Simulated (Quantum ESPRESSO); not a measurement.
# AlAs: optical spectrum from first principles, part 2 of 2

Aim: the dielectric function of AlAs, and the optical constants that follow from it.

Quantum ESPRESSO 7.5; DFT, PBE, plane waves with norm-conserving potentials (PseudoDojo), scalar-relativistic, independent-particle optical response without local fields and without the non-local commutator.

So far. Step 2 (Ground state): There is a gap, 1.55 eV on this mesh (points off the mesh can give less), so no carriers' term is needed.

### 3. Ground state with the final occupations

Level of this step: DFT, PBE, plane waves with norm-conserving potentials (PseudoDojo), scalar-relativistic, ground state (Quantum ESPRESSO).

With the gap or the metal settled, the ground state is repeated with the fitting occupations, and the later steps take its density.

Input file scf.in:

```
&control
  calculation = 'scf'
  prefix = 'x'
  outdir = './tmp'
  pseudo_dir = './'
  verbosity = 'high'
/
&system
  ibrav = 0
  nat = 2
  ntyp = 2
  ecutwfc = 70
  occupations = 'fixed'
/
&electrons
  conv_thr = 1e-09
  electron_maxstep = 100
/
ATOMIC_SPECIES
  As 1.0 As.upf
  Al 1.0 Al.upf
CELL_PARAMETERS angstrom
  0.000000000000 2.830400000000 2.830400000000
  2.830400000000 0.000000000000 2.830400000000
  2.830400000000 2.830400000000 0.000000000000
ATOMIC_POSITIONS crystal
  As 0.750000000000 0.750000000000 0.750000000000
  Al 0.000000000000 0.000000000000 0.000000000000
K_POINTS automatic
  7 7 7 0 0 0
```

The run is started by

```
$ mpirun -n 4 pw.x -nk 4 -in scf.in
```

What it wrote:

```text
[banner, memory and clock lines left out]

     using ibrav=0 with symmetry is DISCOURAGED, use correct ibrav instead

     G-vector sticks info

     bravais-lattice index     =            0
     lattice parameter (alat)  =       7.5642  a.u.
     unit-cell volume          =     306.0343 (a.u.)^3
     number of atoms/cell      =            2
     number of atomic types    =            2
     number of electrons       =        18.00
     number of Kohn-Sham states=            9
     kinetic-energy cutoff     =      70.0000  Ry
     charge density cutoff     =     280.0000  Ry
     scf convergence threshold =      1.0E-09
     mixing beta               =       0.7000
     number of iterations used =            8  plain     mixing
     Exchange-correlation= PBE
                           (   1   4   3   4   0   0   0)

     celldm(1)=   7.564177  celldm(2)=   0.000000  celldm(3)=   0.000000
     celldm(4)=   0.000000  celldm(5)=   0.000000  celldm(6)=   0.000000

     crystal axes: (cart. coord. in units of alat)
               a(1) = (   0.000000   0.707107   0.707107 )
               a(2) = (   0.707107   0.000000   0.707107 )
               a(3) = (   0.707107   0.707107   0.000000 )

     reciprocal axes: (cart. coord. in units 2 pi/alat)
               b(1) = ( -0.707107  0.707107  0.707107 )
               b(2) = (  0.707107 -0.707107  0.707107 )
               b(3) = (  0.707107  0.707107 -0.707107 )

     ./As.upf
     Pseudo is Norm-conserving + core correction, Zval = 15.0
     Generated using ONCVPSP code by D. R. Hamann
     Using radial grid of 1358 points,  6 beta functions with:
                l(1) =   0
                l(2) =   0
                l(3) =   1
                l(4) =   1
                l(5) =   2
                l(6) =   2

     ./Al.upf
     Pseudo is Norm-conserving + core correction, Zval =  3.0
     Generated using ONCVPSP code by D. R. Hamann
     Using radial grid of 1876 points,  6 beta functions with:
                l(1) =   0
                l(2) =   0
                l(3) =   1
                l(4) =   1
                l(5) =   2
                l(6) =   2

     atomic species   valence    mass     pseudopotential
     As               15.00     1.00000     As( 1.00)
     Al                3.00     1.00000     Al( 1.00)

     24 Sym. Ops. (no inversion) found

                                    s                        frac. trans.

     [... symmetry matrices left out ...]
   Cartesian axes

     site n.     atom                  positions (alat units)
         1        As     tau(   1) = (   1.0606602   1.0606602   1.0606602  )
         2        Al     tau(   2) = (   0.0000000   0.0000000   0.0000000  )

   Crystallographic axes

     site n.     atom                  positions (cryst. coord.)
         1        As     tau(   1) = (  0.7500000  0.7500000  0.7500000  )
         2        Al     tau(   2) = (  0.0000000  0.0000000  0.0000000  )

     number of k points=    20
                       cart. coord. in units 2pi/alat
        k(    1) = (   0.0000000   0.0000000   0.0000000), wk =   0.0058309
        k(    2) = (   0.1010153   0.1010153  -0.1010153), wk =   0.0466472
        k(    3) = (   0.2020305   0.2020305  -0.2020305), wk =   0.0466472
        k(    4) = (   0.3030458   0.3030458  -0.3030458), wk =   0.0466472
        k(    5) = (   0.2020305  -0.0000000   0.0000000), wk =   0.0349854
        k(    6) = (   0.3030458   0.1010153  -0.1010153), wk =   0.1399417
        k(    7) = (   0.4040610   0.2020305  -0.2020305), wk =   0.1399417
        k(    8) = (  -0.2020305  -0.4040610   0.4040610), wk =   0.1399417
        k(    9) = (  -0.1010153  -0.3030458   0.3030458), wk =   0.1399417
        k(   10) = (  -0.0000000  -0.2020305   0.2020305), wk =   0.0699708
        k(   11) = (   0.4040610  -0.0000000   0.0000000), wk =   0.0349854
        k(   12) = (   0.5050763   0.1010153  -0.1010153), wk =   0.1399417
        k(   13) = (  -0.1010153  -0.5050763   0.5050763), wk =   0.1399417
        k(   14) = (   0.0000000  -0.4040610   0.4040610), wk =   0.0699708
        k(   15) = (   0.6060915  -0.0000000   0.0000000), wk =   0.0349854
        k(   16) = (  -0.0000000  -0.6060915   0.6060915), wk =   0.0699708
[...]
cryst. coord.
[...]
k(   13) = (  -0.0000000   0.2857143  -0.4285714), wk =   0.1399417
        k(   14) = (  -0.0000000   0.2857143  -0.2857143), wk =   0.0699708
        k(   15) = (   0.0000000   0.4285714   0.4285714), wk =   0.0349854
        k(   16) = (   0.0000000   0.4285714  -0.4285714), wk =   0.0699708
        k(   17) = (   0.1428571   0.2857143   0.4285714), wk =   0.1399417
        k(   18) = (   0.1428571   0.2857143  -0.4285714), wk =   0.2798834
        k(   19) = (   0.1428571   0.4285714  -0.4285714), wk =   0.1399417
        k(   20) = (   0.1428571   0.4285714  -0.2857143), wk =   0.1399417

     Dense  grid:    24213 G-vectors     FFT dimensions: (  45,  45,  45)

     Initial potential from superposition of free atoms

     starting charge      17.9973, renormalised to      18.0000
     Starting wfcs are   13 randomized atomic wfcs

     Self-consistent Calculation

     iteration #  1     ecut=    70.00 Ry     beta= 0.70
     Davidson diagonalization with overlap

            53 MiB given to the printing process from OS
            22 MiB allocation reported by mallinfo(arena+hblkhd)
------------------
     ethr =  1.00E-02,  avg # of iterations =  2.0

     Threshold (ethr) on eigenvalues was too large:
     Diagonalizing with lowered threshold

     Davidson diagonalization with overlap

            53 MiB given to the printing process from OS
            24 MiB allocation reported by mallinfo(arena+hblkhd)
------------------
     ethr =  3.32E-04,  avg # of iterations =  2.1

     total energy              =    -216.82106899 Ry
     estimated scf accuracy    <       0.06332875 Ry

     iteration #  2     ecut=    70.00 Ry     beta= 0.70
     Davidson diagonalization with overlap

            63 MiB given to the printing process from OS
            28 MiB allocation reported by mallinfo(arena+hblkhd)
------------------
     ethr =  3.52E-04,  avg # of iterations =  2.0

     total energy              =    -216.83072395 Ry
     estimated scf accuracy    <       0.00502367 Ry

     iteration #  3     ecut=    70.00 Ry     beta= 0.70
     Davidson diagonalization with overlap

            64 MiB given to the printing process from OS
            29 MiB allocation reported by mallinfo(arena+hblkhd)
------------------
     ethr =  2.79E-05,  avg # of iterations =  2.2

     total energy              =    -216.83152186 Ry
     estimated scf accuracy    <       0.00025766 Ry

     iteration #  4     ecut=    70.00 Ry     beta= 0.70
     Davidson diagonalization with overlap

            65 MiB given to the printing process from OS
            30 MiB allocation reported by mallinfo(arena+hblkhd)
------------------
     ethr =  1.43E-06,  avg # of iterations =  4.0

     total energy              =    -216.83158869 Ry
     estimated scf accuracy    <       0.00006073 Ry

     iteration #  5     ecut=    70.00 Ry     beta= 0.70
     Davidson diagonalization with overlap

            65 MiB given to the printing process from OS
            30 MiB allocation reported by mallinfo(arena+hblkhd)
------------------
     ethr =  3.37E-07,  avg # of iterations =  2.6

     total energy              =    -216.83160270 Ry
     estimated scf accuracy    <       0.00000126 Ry

     iteration #  6     ecut=    70.00 Ry     beta= 0.70
     Davidson diagonalization with overlap

            67 MiB given to the printing process from OS
            31 MiB allocation reported by mallinfo(arena+hblkhd)
------------------
     ethr =  6.98E-09,  avg # of iterations =  4.8

     total energy              =    -216.83160240 Ry
     estimated scf accuracy    <       0.00000184 Ry

     iteration #  7     ecut=    70.00 Ry     beta= 0.70
     Davidson diagonalization with overlap

            67 MiB given to the printing process from OS
            32 MiB allocation reported by mallinfo(arena+hblkhd)
------------------
     ethr =  6.98E-09,  avg # of iterations =  3.1

     total energy              =    -216.83160290 Ry
     estimated scf accuracy    <       0.00000011 Ry

     iteration #  8     ecut=    70.00 Ry     beta= 0.70
     Davidson diagonalization with overlap

            68 MiB given to the printing process from OS
            33 MiB allocation reported by mallinfo(arena+hblkhd)
------------------
     ethr =  6.10E-10,  avg # of iterations =  2.5

     End of self-consistent calculation

          k = 0.0000 0.0000 0.0000 (  2975 PWs)   bands (ev):

   -27.9779 -27.9779 -27.9779 -27.9657 -27.9657  -5.3681   6.5020   6.5020
     6.5020

     occupation numbers
     1.0000   1.0000   1.0000   1.0000   1.0000   1.0000   1.0000   1.0000
     1.0000

          k = 0.1010 0.1010-0.1010 (  3020 PWs)   bands (ev):

   -27.9805 -27.9805 -27.9799 -27.9694 -27.9694  -5.1698   4.7892   6.2990
     6.2990

     occupation numbers
     1.0000   1.0000   1.0000   1.0000   1.0000   1.0000   1.0000   1.0000
     1.0000

          k = 0.2020 0.2020-0.2020 (  3019 PWs)   bands (ev):

   -27.9806 -27.9803 -27.9803 -27.9691 -27.9691  -4.6372   2.6148   5.9384
     5.9384

     occupation numbers
     1.0000   1.0000   1.0000   1.0000   1.0000   1.0000   1.0000   1.0000
     1.0000

          k = 0.3030 0.3030-0.3030 (  3019 PWs)   bands (ev):

   -27.9808 -27.9792 -27.9792 -27.9697 -27.9697  -4.0574   1.1535   5.7083
     5.7083

     occupation numbers
     1.0000   1.0000   1.0000   1.0000   1.0000   1.0000   1.0000   1.0000
     1.0000

          k = 0.2020-0.0000 0.0000 (  2998 PWs)   bands (ev):

   -27.9787 -27.9787 -27.9787 -27.9689 -27.9682  -5.1031   4.8543   5.8840
     5.8840

     occupation numbers
     1.0000   1.0000   1.0000   1.0000   1.0000   1.0000   1.0000   1.0000
     1.0000

     [... further k points left out ...]

     highest occupied level (ev):     6.5020

!    total energy              =    -216.83160292 Ry
     estimated scf accuracy    <          2.0E-10 Ry

     The total energy is the sum of the following terms:
     one-electron contribution =    -134.98558943 Ry
     hartree contribution      =      74.89485001 Ry
     xc contribution           =     -49.70213746 Ry
     ewald contribution        =    -107.03872604 Ry

     convergence has been achieved in   8 iterations

     XML data file, charge density, pseudopotentials, collected wavefunctions

                                        0.00s GPU  (     184 calls)
```

Wall time 3.4 s (4 MPI ranks of Arm Neoverse V2, shared host); peak memory 0.07 GiB.

### 4. Bands on the whole mesh, 11×11×11

The response needs many more empty bands than the density does.

This step: DFT, PBE, plane waves with norm-conserving potentials (PseudoDojo), scalar-relativistic, bands at fixed density (Quantum ESPRESSO 7.5).

nscf.in, as its differences from scf.in of step 3:

```diff
@@ -1,3 +1,3 @@
 &control
-  calculation = 'scf'
+  calculation = 'nscf'
   prefix = 'x'
@@ -5,3 +5,2 @@
   pseudo_dir = './'
-  verbosity = 'high'
 /
@@ -13,2 +12,5 @@
   occupations = 'fixed'
+  nbnd = 28
+  nosym = .true.
+  noinv = .true.
 /
@@ -17,2 +19,3 @@
   electron_maxstep = 100
+  diago_full_acc = .true.
 /
@@ -29,2 +32,2 @@
 K_POINTS automatic
-  7 7 7 0 0 0
+  11 11 11 0 0 0
```

The run is started by

```
$ mpirun -n 4 pw.x -nk 4 -in nscf.in
```

What it wrote:

```text
[banner, memory and clock lines left out]

     Atomic positions and unit cell read from directory:

     G-vector sticks info

     bravais-lattice index     =            0
     lattice parameter (alat)  =       7.5642  a.u.
     unit-cell volume          =     306.0343 (a.u.)^3
     number of atoms/cell      =            2
     number of atomic types    =            2
     number of electrons       =        18.00
     number of Kohn-Sham states=           28
     kinetic-energy cutoff     =      70.0000  Ry
     charge density cutoff     =     280.0000  Ry
     Exchange-correlation= PBE
                           (   1   4   3   4   0   0   0)

     celldm(1)=   7.564177  celldm(2)=   0.000000  celldm(3)=   0.000000
     celldm(4)=   0.000000  celldm(5)=   0.000000  celldm(6)=   0.000000

     crystal axes: (cart. coord. in units of alat)
               a(1) = (   0.000000   0.707107   0.707107 )
               a(2) = (   0.707107   0.000000   0.707107 )
               a(3) = (   0.707107   0.707107   0.000000 )

     reciprocal axes: (cart. coord. in units 2 pi/alat)
               b(1) = ( -0.707107  0.707107  0.707107 )
               b(2) = (  0.707107 -0.707107  0.707107 )
               b(3) = (  0.707107  0.707107 -0.707107 )

     ./As.upf
     Pseudo is Norm-conserving + core correction, Zval = 15.0
     Generated using ONCVPSP code by D. R. Hamann
     Using radial grid of 1358 points,  6 beta functions with:
                l(1) =   0
                l(2) =   0
                l(3) =   1
                l(4) =   1
                l(5) =   2
                l(6) =   2

     ./Al.upf
     Pseudo is Norm-conserving + core correction, Zval =  3.0
     Generated using ONCVPSP code by D. R. Hamann
     Using radial grid of 1876 points,  6 beta functions with:
                l(1) =   0
                l(2) =   0
                l(3) =   1
                l(4) =   1
                l(5) =   2
                l(6) =   2

     atomic species   valence    mass     pseudopotential
     As               15.00     1.00000     As( 1.00)
     Al                3.00     1.00000     Al( 1.00)

     No symmetry found

   Cartesian axes

     site n.     atom                  positions (alat units)
         1        As     tau(   1) = (   1.0606602   1.0606602   1.0606602  )
         2        Al     tau(   2) = (   0.0000000   0.0000000   0.0000000  )

     number of k points=  1331

     Number of k-points >= 100: set verbosity='high' to print them.

     Dense  grid:    24213 G-vectors     FFT dimensions: (  45,  45,  45)

     The potential is recalculated from file :

     Starting wfcs are   13 randomized atomic wfcs +   15 random wfcs

     Band Structure Calculation
     Davidson diagonalization with overlap

     ethr =  5.56E-12,  avg # of iterations = 43.5

     End of band structure calculation

     Number of k-points >= 100: set verbosity='high' to print the bands.

     highest occupied, lowest unoccupied level (ev):     6.5020    7.9872

     XML data file, pseudopotentials, collected wavefunctions

                                        0.00s GPU  (   15584 calls)

[... left out ...]
ulation
     Davidson diagonalization with overlap

     ethr =  5.56E-12,  avg # of iterations = 43.5

     End of band structure calculation

     Number of k-points >= 100: set verbosity='high' to print the bands.

     highest occupied, lowest unoccupied level (ev):     6.5020    7.9872

     XML data file, pseudopotentials, collected wavefunctions

                                        0.00s GPU  (   15584 calls)
```

Run time: 7 min. Hardware: 4 MPI ranks; peak memory 0.06 GiB.

### 5. Dielectric function

With the density converged, the vertical transitions are summed over the zone.

This step: DFT, PBE, plane waves with norm-conserving potentials (PseudoDojo), scalar-relativistic, independent-particle optical response without local fields and without the non-local commutator (Quantum ESPRESSO 7.5).

Input file epsilon.in:

```
&inputpp
  prefix = 'x'
  outdir = './tmp'
  calculation = 'eps'
/
&energy_grid
  smeartype = 'gauss'
  intersmear = 0.4
  wmin = 0.0
  wmax = 22
  nw = 500
/
```

The run is started by

```
$ mpirun -n 4 epsilon.x -nk 4 -in epsilon.in
```

What it wrote:

```text
[banner, memory and clock lines left out]

     Broadcasting variables...

     IMPORTANT: XC functional enforced from input :
     Exchange-correlation= PBE
                           (   1   4   3   4   0   0   0)
     Any further DFT definition will be discarded

     G-vector sticks info

     Fermi energy [eV] is:  6.50203
     The system is a dielectric...
     metallic system: redefining wmin =     0.000000

     Performing eps calculation...

     xx,yy,zz plasmon frequences [eV] are:    14.945512416   14.945512416   14.945512416
```

It took 1.8 s on 4 MPI ranks; peak memory 0.05 GiB.

Numbers from this step:

```
electronic dielectric constant ε∞, mean over x, y and z (by symmetry where fewer were run) : 9.778
main peak of Im epsilon, first axis                                                        : 4.220 eV
centre of weight of the strongest loss peak in the window                                  : 16.44 eV
```

Values under the direct gap are tails of Lorentzian lines. Table of Im ε, any direction by photon energy; read off at these points:

```csv
photon energy (eV),"Im ε, any direction"
0.0,0
1.0,0.233
2.0,1.19
3.0,7.47
4.0,20.7
4.2,25.0
5.0,15.9
6.0,7.09
7.0,5.03
8.0,2.78
9.0,1.98
10.0,1.36
11.0,0.834
12.0,0.542
13.0,0.375
14.0,0.359
15.0,0.274
16.0,0.211
17.0,0.170
18.0,0.135
19.0,0.115
20.0,0.0887
21.0,0.0714
22.0,0.0675
```

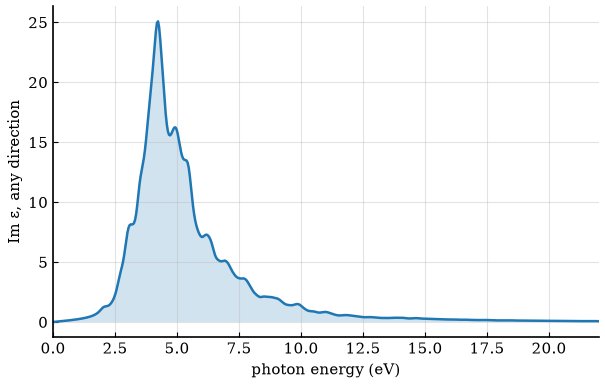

Im ε, any direction against photon energy.

The Re ε, any direction by photon energy:

```csv
photon energy (eV),"Re ε, any direction"
0,9.78
2,12.4
4,13.7
6,-4.57
8,-3.69
10,-2.05
12,-0.922
14,-0.318
16,-0.0178
18,0.207
20,0.351
22,0.466
```

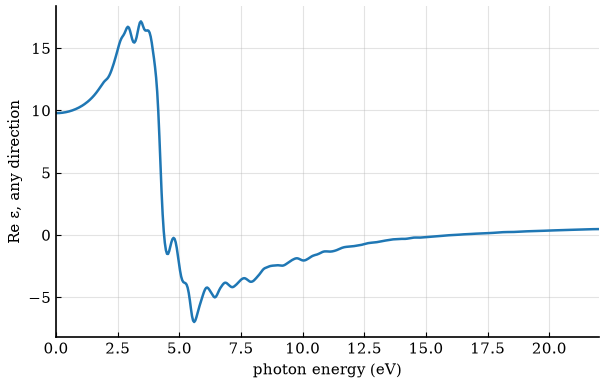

Re ε, any direction, plotted against photon energy.

Table of refractive index n and extinction k by photon energy:

```csv
photon energy (eV),n,k
0,3.13,0
2,3.53,0.168
4,4.38,2.36
6,1.39,2.55
8,0.682,2.04
10,0.452,1.50
12,0.272,0.998
14,0.284,0.632
16,0.311,0.339
18,0.477,0.142
20,0.597,0.0743
22,0.685,0.0493
```

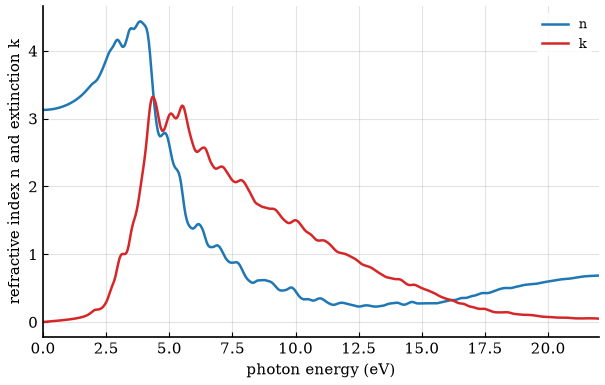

Refractive index n and extinction k against photon energy.

Reflectivity at normal incidence, any direction against photon energy; read off at these points:

```csv
photon energy (eV),"reflectivity at normal incidence, any direction (%)"
0.0,26.6
1.0,27.6
2.0,31.2
3.0,39.2
4.0,49.2
5.0,53.3
5.6,60.5
6.0,54.5
7.0,54.3
8.0,60.9
9.0,55.4
9.3,59.7
10.0,58.5
10.3,63.6
11.0,57.5
11.4,63.5
12.0,58.4
13.0,56.6
14.0,44.5
15.0,41.4
16.0,32.1
17.0,21.9
18.0,13.4
19.0,9.24
20.0,6.56
21.0,4.66
22.0,3.58
```

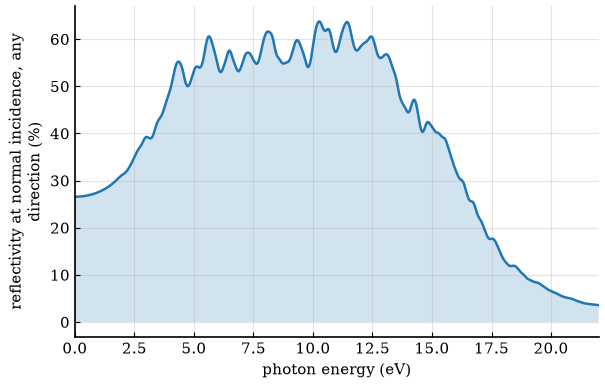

Reflectivity at normal incidence, any direction, plotted against photon energy.

Values under the direct gap are tails of Lorentzian lines. Loss function −Im 1/ε at q → 0, any direction against energy loss; read off at these points:

```csv
energy loss (eV),"loss function −Im 1/ε at q → 0, any direction"
0.0,0
2.0,0.00763
4.0,0.0336
6.0,0.0997
8.0,0.130
10.0,0.225
12.0,0.474
14.0,1.56
16.0,4.70
16.4,5.13
18.0,2.21
20.0,0.676
22.0,0.304
```

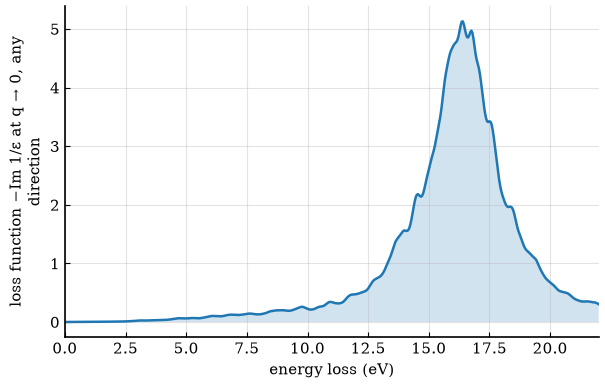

Loss function −Im 1/ε at q → 0, any direction against energy loss.

From ε follow the optical constants at some laser and lamp lines:

```csv
wavelength (nm),n,k,R (%),1/α
1550,3.18,0.028,27.2,4.5 µm
1064,3.24,0.045,28.0,1.9 µm
800,3.35,0.073,29.2,870 nm
633,3.51,0.156,31.1,322 nm
450,4.05,0.549,37.2,65 nm
405,4.10,0.970,39.2,33 nm
193,1.24,2.558,57.1,6.0 nm
```

Below the direct gap, k and the depth come from the tails of the Lorentzian lines, not from transitions.

Rows near the edge hang on the gap, which this functional as a rule makes too small, and phonon-assisted absorption is left out.

### 6. Summary of results

| Item | Value |
| --- | --- |
| electronic dielectric constant ε∞, mean over x, y and z (by symmetry where fewer were run) (independent particles) | 9.78 |
| main peak of Im epsilon, first axis | 4.22 eV |
| centre of weight of the strongest loss peak in the window, first axis | 16.4 eV |

In words: At this level (PBE, independent particles) AlAs has ε∞ = 9.78 and n = 3.18 at 1550 nm, and Im ε peaks at 4.2 eV. Excitons and phonon-assisted transitions are missing, and so are local fields; PBE gaps are as a rule too small, which pulls the onset down and ε∞ up. epsilon.x leaves out the commutator of the non-local potential, so its intensities are off, as a rule too high. The sum runs over mesh points, so small or evenly spaced maxima can still be ripples of the mesh.

[Machine, clock, banner and «Message from routine» lines are left out of the logs.]

[Logs are printed without paths, hosts, clocks, repeated set-up lines and the standing remarks that a program may print on its own settings, such as how far it seeks lower states.]

[Hosts, paths, dates, database ids (printed as entryN), source tags and the programs' standing remarks are cut or masked in the printed files.]
